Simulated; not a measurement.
# H_i (bond centre, by F) in LiF (Fm-3m), charge −1

Wanted: the geometry of H_i (bond centre, by F) at charge −1 in LiF (Fm-3m), and the states that it brings. We take a cell of 54 host atoms with 1 H put in.

Method: plane-wave PAW DFT, PBEsol and HSE06; relaxation and single points of a defect supercell at fixed charge in a uniform background.

## (1) Starting point

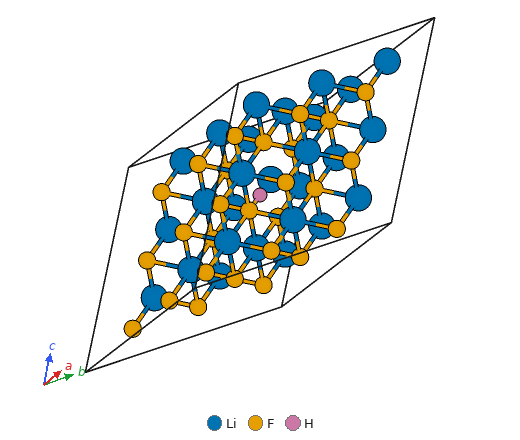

The cell as given, from a free direction (lithium blue, fluorine orange, hydrogen pink).

The cell holds 55 atoms: 27 Li, 27 F and 1 H. Cell: a = 8.499 Å, b = 8.499 Å, c = 8.499 Å, α = 60.0°, β = 60.0°, γ = 60.0°. It derives from LiF (space group Fm-3m). Nearest the centre at fractional (0.417, 0.583, 0.583): H55 at 0.00 Å, F28 at 1.00 Å, Li35 at 1.00 Å, Li29 at 2.24 Å, Li33 at 2.24 Å, Li47 at 2.24 Å, Li51 at 2.24 Å, F16 at 2.24 Å. The cell carries charge −1.

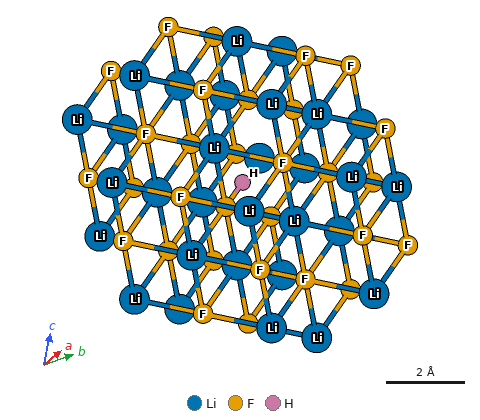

The atoms within 5 Å of the centre.

Structure file:

```xyz
55
Lattice="0.0000 6.0099 6.0099 6.0099 0.0000 6.0099 6.0099 6.0099 0.0000" Properties=species:S:1:pos:R:3 pbc="T T T"
Li    0.0000    0.0000    0.0000
F     2.0033    2.0033    2.0033
Li    2.0033    2.0033    0.0000
F     4.0066    4.0066    2.0033
Li    4.0066    4.0066    0.0000
F     6.0099    6.0099    2.0033
Li    2.0033    0.0000    2.0033
F     4.0066    2.0033    4.0066
Li    4.0066    2.0033    2.0033
F     6.0099    4.0066    4.0066
Li    6.0099    4.0066    2.0033
F     8.0132    6.0099    4.0066
Li    4.0066    0.0000    4.0066
F     6.0099    2.0033    6.0099
Li    6.0099    2.0033    4.0066
F     8.0132    4.0066    6.0099
Li    8.0132    4.0066    4.0066
F    10.0165    6.0099    6.0099
Li    0.0000    2.0033    2.0033
F     2.0033    4.0066    4.0066
Li    2.0033    4.0066    2.0033
F     4.0066    6.0099    4.0066
Li    4.0066    6.0099    2.0033
F     6.0099    8.0132    4.0066
Li    2.0033    2.0033    4.0066
F     4.0066    4.0066    6.0099
Li    4.0066    4.0066    4.0066
F     6.0099    6.0099    6.0099
Li    6.0099    6.0099    4.0066
F     8.0132    8.0132    6.0099
Li    4.0066    2.0033    6.0099
F     6.0099    4.0066    8.0132
Li    6.0099    4.0066    6.0099
F     8.0132    6.0099    8.0132
Li    8.0132    6.0099    6.0099
F    10.0165    8.0132    8.0132
Li    0.0000    4.0066    4.0066
F     2.0033    6.0099    6.0099
Li    2.0033    6.0099    4.0066
F     4.0066    8.0132    6.0099
Li    4.0066    8.0132    4.0066
F     6.0099   10.0165    6.0099
Li    2.0033    4.0066    6.0099
F     4.0066    6.0099    8.0132
Li    4.0066    6.0099    6.0099
F     6.0099    8.0132    8.0132
Li    6.0099    8.0132    6.0099
F     8.0132   10.0165    8.0132
Li    4.0066    4.0066    8.0132
F     6.0099    6.0099   10.0165
Li    6.0099    6.0099    8.0132
F     8.0132    8.0132   10.0165
Li    8.0132    8.0132    8.0132
F    10.0165   10.0165   10.0165
H     7.0115    6.0099    6.0099
```

The host's dielectric constants go in as inputs: 2.09 for the electrons alone, 9.46 with the ions, from a response run on this crystal (DFPT, PBEsol) at that run's own cell.

The cell's shortest repeat is 8.5 Å.

## (2) Relaxing the atoms, PBEsol

Each atom starts 0.05 Å or so off its site in a random direction: a symmetric start keeps its symmetry, and would miss off-centre moves and Jahn–Teller distortions. Forces are taken at one point at (¼, ¼, ¼). The cell holds 1 electron more than the neutral one, with a uniform background that keeps it neutral on the whole.

File qm1.relax/input.yaml:

```yaml
crystal:
  lattice:
    - [0.0, 2.00329385, 2.00329385]
    - [2.00329385, 0.0, 2.00329385]
    - [2.00329385, 2.00329385, 0.0]
  atoms:
    - { symbol: Li, position: [0.0, 0.0, 0.0] }
    - { symbol: F, position: [0.5, 0.5, 0.5] }
  supercell: [3, 3, 3]
  defects:
    - { interstitial: { symbol: H, position: [0.416667, 0.583333, 0.583333] } }
total_charge: -1
basis:
  ecutwfc: 420
  xc_grid: 2
hamiltonian:
  xc: pbesol
  pseudopotentials: { kind: paw, paw: { folder: soft_1 }, xc_functional: pbe }
kpoints:
  mp_grid: { grid: [1, 1, 1], shift: [0.25, 0.25, 0.25] }
scf:
  occupations: { method: fixed }
  max_iter: 100
output:
  forces: true
  charged_corrections:
    epsilon: 2.09
    static_epsilon: 9.46
    defect_position: [0.416667, 0.583333, 0.583333]
relax:
  f_tol: 0.02
  max_steps: 60
  random_displacement: { amplitude: 0.05, seed: 4065 }
checkpoint:
  write: "../qm1.relax.run"
  compress: false
  write_wavefunctions: true
  write_every: 100000
```

On the command line:

```bash
dft run input.yaml --threads 4 --pin off --max-ram 14131MiB --backend cpu --events-out ev --progress --plain --runs-dir out
```

Numbers of over 12 decimals in the logs are rounded to 6 here.

Output:

```text
[... repeated set-up lines and file paths are left out, and long positions are rounded to six places ...]
Engine: dft, aarch64-unknown-linux-gnu
Pseudopotentials: kind: paw
Pseudopotential: Li, paw, valence charge 3, recommended cutoff 420 eV (normal), soft_1/Li.paw
Pseudopotential: F, paw, valence charge 7, recommended cutoff 420 eV (normal), soft_1/F.paw
Pseudopotential: H, paw, valence charge 1, recommended cutoff 420 eV (normal), soft_1/H.paw
Functional definition: PBEsol
  exchange = pbesol_x
  correlation = pbesol_c
Crystal: 55 atoms, lattice volume = 434.138 Å³
Basis set: ecut = 420 eV, 8441 PW (Γ), exchange–correlation on 120×120×120 points (8 copies of the dense FFT grid, shifted against one another)
Bands: 191, of which v1, the nominal top of the filled ones, is band 136 counted from 1 (135 counted from 0)
Symmetry: 1 space group operations
k-points: 1
Non-local potential: Li, projectors of the file, l = 0: 3, l = 1: 2, l = 2: 1
Non-local potential: F, projectors of the file, l = 0: 2, l = 1: 2, l = 2: 1
Non-local potential: H, projectors of the file, l = 0: 2, l = 1: 1
PAW form: soft (Blöchl's): semilocal exchange-correlation on the pseudo side does not see the compensation charge
PAW frozen core: F, regenerated for the run's functional, and the local potential with it (the file was generated under x = pbe(κ = 0.804, μ = 0.219515), c = pbe(β = 0.066725))
PAW one-centre angular grid: Li, 110 points (default); XC on 64 Gauss nodes
PAW one-centre angular grid: F, 110 points (default); XC on 64 Gauss nodes
PAW one-centre angular grid: H, 110 points (default); XC on 64 Gauss nodes
Initial density: superposition of atomic densities (chi_scale 0.1, normalization cell, long waves kept (reshape's long-wave potential 0.09 eV rms))
Initial wavefunctions: pseudopotential atomic-orbital guess
Functional: x = pbesol(κ = 0.804, μ = 0.123457), c = pbesol(β = 0.046)
SCF iter   1: F=—  HF=-27174.825461 eV  |F-HF|=—  |Δ(HF+E_count)|=         —  Δρ=7.49e-2  dr2=1.77e1  ethr=3.10e-3  ⟨swp⟩=4.0  Hψ=581  notcnv=0  defer=47
preconditioner: auto → Resta (q_TF=auto, 2.524 Å⁻¹)  ε∞=3.3  [insulator: Δε(μ)=1.707 eV  Ē_g=15.054 eV  n_scr=112 (ndim 8)  ℏωp=22.8 eV  f_vac=0.000  ε∞_Penn≈3.3]
SCF iter   2: F=—  HF=-27173.667266 eV  |F-HF|=—  |Δ(HF+E_count)|=    1.16e0  Δρ=3.57e-2  dr2=3.06e0  ethr=3.10e-3  ⟨swp⟩=2.0  Hψ=289  notcnv=0  defer=47
SCF iter   3: F=—  HF=-27174.173540 eV  |F-HF|=—  |Δ(HF+E_count)|=   5.06e-1  Δρ=2.05e-2  dr2=1.45e0  ethr=1.12e-3  ⟨swp⟩=2.0  Hψ=310  notcnv=0  defer=53
SCF iter   4: F=—  HF=-27174.383583 eV  |F-HF|=—  |Δ(HF+E_count)|=   2.10e-1  Δρ=1.67e-2  dr2=1.37e0  ethr=5.34e-4  ⟨swp⟩=3.0  Hψ=311  notcnv=0  defer=53
SCF iter   5: F=—  HF=-27174.206892 eV  |F-HF|=—  |Δ(HF+E_count)|=   1.77e-1  Δρ=1.89e-3  dr2=1.21e-2  ethr=5.05e-4  ⟨swp⟩=3.0  Hψ=256  notcnv=0  defer=53
SCF iter   6: F=—  HF=-27174.215409 eV  |F-HF|=—  |Δ(HF+E_count)|=   8.52e-3  Δρ=1.04e-3  dr2=4.62e-3  ethr=4.43e-6  ⟨swp⟩=2.0  Hψ=228  notcnv=0  defer=53
SCF iter   7: F=—  HF=-27174.217278 eV  |F-HF|=—  |Δ(HF+E_count)|=   1.87e-3  Δρ=3.97e-4  dr2=5.05e-4  ethr=1.70e-6  ⟨swp⟩=3.0  Hψ=317  notcnv=0  defer=53
SCF iter   8: F=—  HF=-27174.217181 eV  |F-HF|=—  |Δ(HF+E_count)|=   9.69e-5  Δρ=1.12e-4  dr2=5.66e-5  ethr=1.86e-7  ⟨swp⟩=2.0  Hψ=231  notcnv=0  defer=53
SCF iter   9: F=—  HF=-27174.217188 eV  |F-HF|=—  |Δ(HF+E_count)|=   6.38e-6  Δρ=6.01e-5  dr2=2.64e-5  ethr=3.68e-9  ⟨swp⟩=4.0  Hψ=549  notcnv=0
SCF iter  10: F=-27174.217181 eV  HF=-27174.217185 eV  |F-HF|=4.31e-6  |Δ(HF+E_count)|=   2.60e-6  Δρ=2.71e-5  dr2=5.05e-6  ethr=3.68e-9  ⟨swp⟩=2.0  Hψ=539  notcnv=0
SCF 1 converged in 10 iterations: F = -27174.217181 eV  dr2 = 5.05e-6
  greatest PAW one-centre occupation: 1.000 electrons in one spin orbital (limit 2), on the Li atom at site 34 (counted from 0), in its partial waves of l = 0
relax step   1: F+E_penalty+E_count = -27174.21718094 eV  Δ(F+E_penalty+E_count) = +0.000e0 eV  max|allowed force component| = 1.218e1 eV/Å  Δτ_max = 0.0000 Å  (10 SCF iters, dr2 threshold 1.00e-5 eV, accepted)
[... the SCF cycles and remarks between the steps are left out from here to the last step ...]
relax step   2: F+E_penalty+E_count = -27177.25609171 eV  Δ(F+E_penalty+E_count) = -3.039e0 eV  max|allowed force component| = 9.214e0 eV/Å  Δτ_max = 0.1708 Å  (7 SCF iters, dr2 threshold 1.00e-4 eV, accepted)
relax step   3: F+E_penalty+E_count = -27179.61887944 eV  Δ(F+E_penalty+E_count) = -2.363e0 eV  max|allowed force component| = 6.220e0 eV/Å  Δτ_max = 0.1948 Å  (6 SCF iters, dr2 threshold 1.00e-4 eV, accepted)
relax step   4: F+E_penalty+E_count = -27181.01364153 eV  Δ(F+E_penalty+E_count) = -1.395e0 eV  max|allowed force component| = 1.517e0 eV/Å  Δτ_max = 0.1949 Å  (6 SCF iters, dr2 threshold 1.00e-4 eV, accepted)
relax step   5: F+E_penalty+E_count = -27182.00409551 eV  Δ(F+E_penalty+E_count) = -9.905e-1 eV  max|allowed force component| = 5.278e-1 eV/Å  Δτ_max = 0.2000 Å  (6 SCF iters, dr2 threshold 1.00e-4 eV, accepted)
relax step   6: F+E_penalty+E_count = -27182.18080938 eV  Δ(F+E_penalty+E_count) = -1.767e-1 eV  max|allowed force component| = 2.246e-1 eV/Å  Δτ_max = 0.2000 Å  (5 SCF iters, dr2 threshold 1.74e-5 eV, accepted)
relax step   7: F+E_penalty+E_count = -27182.28742983 eV  Δ(F+E_penalty+E_count) = -1.066e-1 eV  max|allowed force component| = 2.677e-1 eV/Å  Δτ_max = 0.2000 Å  (6 SCF iters, dr2 threshold 6.10e-6 eV, accepted)
relax step   8: F+E_penalty+E_count = -27182.41520408 eV  Δ(F+E_penalty+E_count) = -1.278e-1 eV  max|allowed force component| = 4.614e-1 eV/Å  Δτ_max = 0.1993 Å  (6 SCF iters, dr2 threshold 1.30e-5 eV, accepted)
relax step   9: F+E_penalty+E_count = -27182.59810489 eV  Δ(F+E_penalty+E_count) = -1.829e-1 eV  max|allowed force component| = 3.845e-1 eV/Å  Δτ_max = 0.2000 Å  (5 SCF iters, dr2 threshold 1.00e-4 eV, accepted)
relax step  10: F+E_penalty+E_count = -27182.71842762 eV  Δ(F+E_penalty+E_count) = -1.203e-1 eV  max|allowed force component| = 1.164e-1 eV/Å  Δτ_max = 0.2000 Å  (5 SCF iters, dr2 threshold 1.00e-4 eV, accepted)
relax step  11: F+E_penalty+E_count = -27182.75895186 eV  Δ(F+E_penalty+E_count) = -4.052e-2 eV  max|allowed force component| = 2.748e-2 eV/Å  Δτ_max = 0.1849 Å  (7 SCF iters, dr2 threshold 1.24e-6 eV, accepted)
relax step  12: F+E_penalty+E_count = -27182.69675532 eV  Δ(F+E_penalty+E_count) = +6.220e-2 eV  max|allowed force component| = 5.151e-1 eV/Å  Δτ_max = 0.1607 Å  (8 SCF iters, rejected (line search))
SCF iter   1: F=—  HF=-27182.759220 eV  |F-HF|=—  |Δ(HF+E_count)|=         —  Δρ=6.64e-3  dr2=9.60e-2  ethr=4.01e-4  ⟨swp⟩=5.0  Hψ=381  notcnv=0  defer=53
SCF iter   2: F=—  HF=-27182.759924 eV  |F-HF|=—  |Δ(HF+E_count)|=   7.04e-4  Δρ=3.42e-3  dr2=2.64e-2  ethr=3.53e-5  ⟨swp⟩=2.0  Hψ=202  notcnv=0  defer=53
SCF iter   3: F=—  HF=-27182.761463 eV  |F-HF|=—  |Δ(HF+E_count)|=   1.54e-3  Δρ=6.16e-4  dr2=1.00e-3  ethr=9.69e-6  ⟨swp⟩=3.0  Hψ=260  notcnv=0  defer=53
SCF iter   4: F=—  HF=-27182.761220 eV  |F-HF|=—  |Δ(HF+E_count)|=   2.42e-4  Δρ=1.63e-4  dr2=8.68e-5  ethr=3.68e-7  ⟨swp⟩=2.0  Hψ=230  notcnv=0  defer=52
SCF iter   5: F=—  HF=-27182.761579 eV  |F-HF|=—  |Δ(HF+E_count)|=   3.59e-4  Δρ=3.22e-5  dr2=3.69e-6  ethr=3.19e-8  ⟨swp⟩=2.0  Hψ=257  notcnv=0  defer=47
SCF iter   6: F=—  HF=-27182.761580 eV  |F-HF|=—  |Δ(HF+E_count)|=   1.22e-6  Δρ=1.77e-5  dr2=7.79e-7  ethr=1.36e-9  ⟨swp⟩=2.0  Hψ=257  notcnv=0  defer=47
SCF iter   7: F=-27182.761580 eV  HF=-27182.761580 eV  |F-HF|=1.35e-8  |Δ(HF+E_count)|=   1.27e-7  Δρ=4.83e-6  dr2=5.88e-8  ethr=3.68e-11  ⟨swp⟩=2.0  Hψ=578  notcnv=0
SCF 13 converged in 7 iterations: F = -27182.761580 eV  dr2 = 5.88e-8
relax step  13: F+E_penalty+E_count = -27182.76157987 eV  Δ(F+E_penalty+E_count) = -2.628e-3 eV  max|allowed force component| = 8.037e-3 eV/Å  Δτ_max = 0.0467 Å  (7 SCF iters, accepted)
NSCF: frozen V_eff on 1 k-points
the band table was solved once a step of the walk had ended and its energy, with any forces and stress, was formed, with the checks that follow a solve (882 applications of the Hamiltonian). They found nothing against the state; [...]
SCF converged after 7 iterations
Free energy (F): -27182.761580 eV
Harris-Foulkes:  -27182.761580 eV  (|F-HF|=1.35e-8)
Internal energy: -27182.761580 eV  (E = F + TS)
E sigma→0 (E₀):  -27182.761580 eV
Fermi energy:    5.816861 eV
--- Per-component energies (eV) ---
  E_band       = -3124.543198
  E_kinetic    = 5860.983114
  E_local      = -17603.045015  (includes V_loc(G=0)·N_el)
  E_nonlocal   = 1846.006990
  E_hartree    = 6105.061288
  E_xc         = -2337.729120
  E_vxc        = -3020.498765  (∫ρ·V_xc dr)
  E_paw        = -5968.557875  (= ΣΔE_a)
  E_vpaw       = -2418.142304  (= ΣTr[D̂ρ^β])
  E_aug_tail   = 0.025260  (compensation charges beyond the density's cutoff)
  E_ewald      = -15086.652174
  E_core_change = 1.145952  (= ΣΔE_core)
  E_smearing   = -0.000000  (= −TS)
  E_closure    = 0.000000  (closes the sum)
  E_deformation_potential = -15.853672  (in the stress; not in F)
  Σ components = -27182.761580   (vs F -27182.761580, Δ=0.00e0)
--- Forces (eV/Å), atoms counted from 1 ---
  atom   1  Li    -0.00100650    -0.00073114    -0.00034166
  atom   2  F     -0.00044815    -0.00026976    -0.00004125
  [... 9 atoms left out ...]
  atom  12  F     -0.00039788    -0.00014768    -0.00021735
  [... 3 atoms left out ...]
  atom  16  F     -0.00094550    -0.00043793    -0.00010611
  [... 11 atoms left out ...]
  atom  28  F      0.00095897    -0.00247060    -0.00053059
  atom  29  Li     0.00037238    -0.00004115    -0.00109122
  [... 3 atoms left out ...]
  atom  33  Li     0.00120630    -0.00097733    -0.00025686
  atom  34  F     -0.00089488    -0.00326331    -0.00196161
  atom  35  Li    -0.00148202     0.00090720     0.00155366
  [... 11 atoms left out ...]
  atom  47  Li    -0.00000681     0.00308877     0.00060103
  [... 3 atoms left out ...]
  atom  51  Li     0.00081124     0.00128702     0.00195548
  [... 3 atoms left out ...]
  atom  55  H     -0.00180257     0.00803768     0.00560968
  max |Σ_I F_I| component: 3.69e-5 eV/Å
--- Charged-cell corrections in eV (Makov–Payne, q = -1.000 e, ε = 9.460) ---
  F (periodic)     = -27182.761580  (uncorrected; the corrections below are reported, never added to it)
  E_corr1          = +0.290309  (monopole, q²α_M/2εL)
  F Makov-Payne    = -27182.471271  (F + E_corr1; no measured alignment; for a localised charge, not one spread in a band: unchecked)
  no potential alignment in this run, which stands beside a crystal: run the host's input off dft write-host-input, and read the two finished runs by dft place-levels (neither reads a slab, a wire or a sheet, whose cell leaves a vacuum)
--- Band table (eV) ---
  k-point 0: bands = ["-39.4054", "-39.3845", "-39.3841", "-39.3836", [... 183 left out ...] "18.8736", "19.1854", "19.1865", "19.2476"]
--- Relaxed structure (13 steps of the walk, 12 accepted, 0 SCFs on fresh bases) ---
  F+E_penalty+E_count = -27182.76157987 eV   max|allowed force component| = 8.037e-3 eV/Å
  atoms:
    - { symbol: Li, position: [-0.003223, -0.000132, -0.001678] }
    - { symbol: F, position: [0.163662, 0.166706, 0.165176] }
    [... 9 atoms left out ...]
    - { symbol: F, position: [0.162875, 0.500126, 0.833245] }
    [... 3 atoms left out ...]
    - { symbol: F, position: [0.162935, 0.834753, 0.498601] }
    [... 11 atoms left out ...]
    - { symbol: F, position: [0.479799, 0.481807, 0.480512] }
    - { symbol: Li, position: [0.330085, 0.333096, 0.663380] }
    [... 3 atoms left out ...]
    - { symbol: Li, position: [0.330170, 0.664807, 0.331641] }
    - { symbol: F, position: [0.479038, 0.889339, 0.480373] }
    - { symbol: Li, position: [0.338943, 0.664760, 0.663238] }
    [... 11 atoms left out ...]
    - { symbol: Li, position: [0.660327, 0.344236, 0.662180] }
    [... 3 atoms left out ...]
    - { symbol: Li, position: [0.660534, 0.664069, 0.342172] }
    [... 3 atoms left out ...]
    - { symbol: H, position: [0.579468, 0.585126, 0.582982] }
```

It took 37 s on 4 threads of Arm Neoverse V2, shared host; peak memory 0.79 GiB.

Step by step:

```csv
step,energy less that of the first step (eV),largest force component (eV/Å)
1,0.0000,12.1781
2,-3.0389,9.2138
3,-5.4017,6.2198
4,-6.7965,1.5171
5,-7.7869,0.5278
6,-7.9636,0.2246
7,-8.0702,0.2677
8,-8.1980,0.4614
9,-8.3809,0.3845
10,-8.5012,0.1164
11,-8.5418,0.0275
12,-8.4796,0.5151
13,-8.5444,0.0080
```

Relaxation step 12 was tried and not accepted.

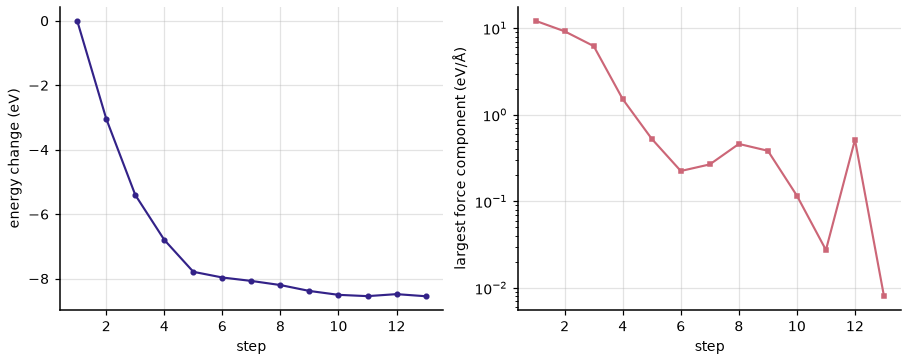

Energy and largest force along the relaxation.

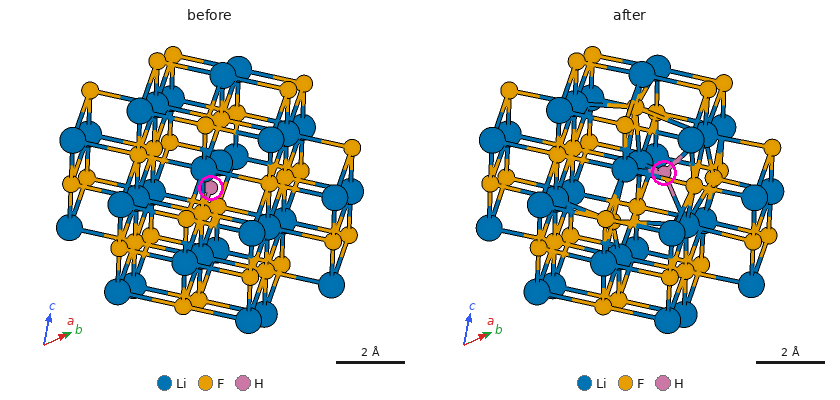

Before and after: the atoms that start within 5 Å of the centre. H55, which moves most, is ringed if it is among them.

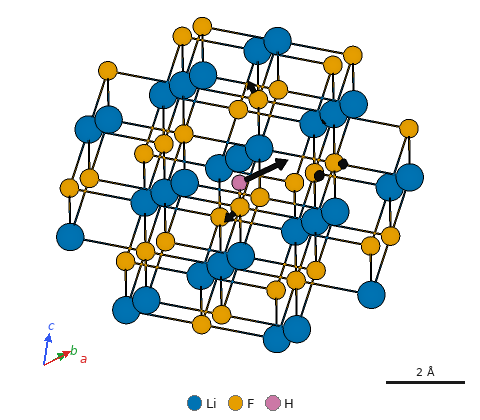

Displacements in the relaxation from the typed sites near the centre, scaled, the mean shift taken out; the longest in the cell stands for 1.39 Å.

The atoms that moved most (Å, from the sites as typed, ahead of the random displacement, the mean shift of all atoms taken out):

| atom | dx | dy | dz | length |
| --- | --- | --- | --- | --- |
| H55 | 0.011 | 0.980 | 0.983 | 1.388 |
| F28 | -0.225 | -0.235 | -0.237 | 0.402 |
| F34 | 0.221 | -0.241 | 0.204 | 0.385 |
| F30 | 0.219 | 0.203 | -0.240 | 0.383 |
| F46 | -0.220 | 0.197 | 0.196 | 0.355 |
| Li53 | -0.034 | -0.057 | -0.056 | 0.087 |
| Li47 | 0.040 | -0.062 | 0.021 | 0.077 |
| Li51 | 0.039 | 0.020 | -0.059 | 0.073 |

The largest force component ends at 0.0080 eV/Å, within the tolerance of 0.02 eV/Å. The energy fell by 8.54 eV, counted from the randomly displaced start.

Neighbours of H55 at the end:

| atom | distance (Å) |
| --- | --- |
| Li53 | 1.667 |
| Li35 | 1.669 |
| Li51 | 1.671 |
| Li47 | 1.672 |
| F34 | 2.111 |
| F30 | 2.113 |
| F46 | 2.119 |
| F28 | 2.120 |

(Continued in part 2 of 2.)

[Logs are printed without paths, hosts, clocks, repeated set-up lines and the standing remarks that a program may print on its own settings, such as how far it seeks lower states.]

[Hosts, paths, dates, database ids (printed as entryN), source tags and the programs' standing remarks are cut or masked in the printed files.]

[A defect's name tells the site on which it was built; relaxed atoms can leave that site.]

[For some hosts the program warned that the k-mesh of the response run may be too coarse for force constants and the static dielectric constant; such warnings are not shown here.]
